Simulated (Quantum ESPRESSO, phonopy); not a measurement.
# BN: zero-point energy against volume, fitted and tested on a withheld row

System: BN, 1 B and 1 N in the cell, space group F-43m. From the study “BN (F-43m): phonons against volume”.

Method: DFT PBE, scalar-relativistic, plane waves, GBRV ultrasoft pseudopotentials (Quantum ESPRESSO 7.5). Settings shared by all rows: cutoff 45 Ry. The q-mesh is coarse, and the expansion can converge slowly with it.

Results; the value marked ? is withheld:

```
volume (Å³/atom)  zero-point energy (meV/atom)
          5.7726                        160.79
          5.8618                        158.23
          5.9511                        155.74
          6.0404                             ?
          6.1296                        150.77
          6.2189                        148.42
          6.3082                        146.12
```

**Question.** Choose a law, fit it, and give the withheld zero-point energy (volume = 6.0404 Å³/atom).

**Law.** The zero-point energy is half the sum of ħω, so with a mean Grüneisen parameter its logarithm is a straight line in u = ln(V/6.0404). In symbols, ln E_zp = c0 + c1 u, with zero-point energy in meV/atom.

**Fit.** Least squares on 6 rows: the means are -5.1567e-4 for u and 5.03208 for ln E_zp; the sums about the means are Sxx = 0.00612238 and Sxy = -0.00661701. So c1 = Sxy/Sxx = -1.0808 and c0 = 5.03208 − c1 × (-5.1567e-4) = 5.03153.

| volume (Å³/atom) | u | ln E_zp | computed | fit | computed − fit |
| --- | --- | --- | --- | --- | --- |
| 5.7726 | -0.045348 | 5.0801 | 160.79 | 160.861 | -0.071 |
| 5.8618 | -0.030014 | 5.0640 | 158.23 | 158.217 | 0.013 |
| 5.9511 | -0.014894 | 5.0482 | 155.74 | 155.653 | 0.087 |
| 6.1296 | 0.014659 | 5.0158 | 150.77 | 150.760 | 0.010 |
| 6.2189 | 0.029123 | 5.0000 | 148.42 | 148.421 | -0.001 |
| 6.3082 | 0.04338 | 4.9844 | 146.12 | 146.152 | -0.032 |

The slope gives a mean γ = −c1 = 1.08, weighted by frequency.

**Prediction.** At volume = 6.0404 Å³/atom, u = 0, the fit gives ln E_zp = 5.0315, so the law predicts 153.167 meV/atom. The computed value is 153.17 meV/atom, within one unit of its last digit of the prediction. The row lies between fitted rows, so this is an interpolation.

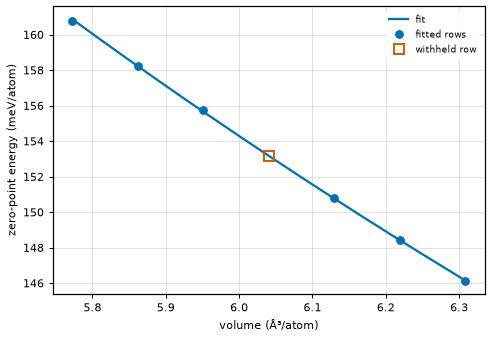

The rows, the fitted law and the withheld row.

Wall times in the study that this comes from, which may hold more runs than are used here (PBE, BN, cutoff 45 Ry), on shared hosts:

| program | run | atoms | k-mesh | supercell | hardware | runs | wall time |
| --- | --- | --- | --- | --- | --- | --- | --- |
| Quantum ESPRESSO's pw.x | SCF | 2 | 8×8×8 | – | 8 MPI ranks of Arm Neoverse N1 | 1 | 1.4 s |
| Quantum ESPRESSO's pw.x | cell relaxation | 2 | 12×12×12 | – | 8 MPI ranks of Arm Neoverse N1 | 1 | 5.7 s |
| Quantum ESPRESSO's pw.x | SCF | 2 | 12×12×12 | – | 8 MPI ranks of Arm Neoverse N1 | 7 | 2.2 to 2.7 s each |
| Quantum ESPRESSO's ph.x | phonons by linear response | 2 | 12×12×12 | – | 8 MPI ranks of Arm Neoverse N1 | 7 | 14 to 15 s each |
| Quantum ESPRESSO's pw.x | SCF | 54 in the unit cell | 3×3×3 | 3×3×3 | 4 MPI ranks of Arm Neoverse N1 | 8 | 7.9 to 8.9 min each |

Each time is that of one step. Some steps read the files of earlier runs, which need not all be listed here.

[Logs are printed without paths, hosts, clocks, repeated set-up lines and the standing remarks that a program may print on its own settings, such as how far it seeks lower states.]

[Hosts, paths, dates, database ids (printed as entryN), source tags and the programs' standing remarks are cut or masked in the printed files.]

[A step with changed settings may run another functional than the one named; its input shows which.]
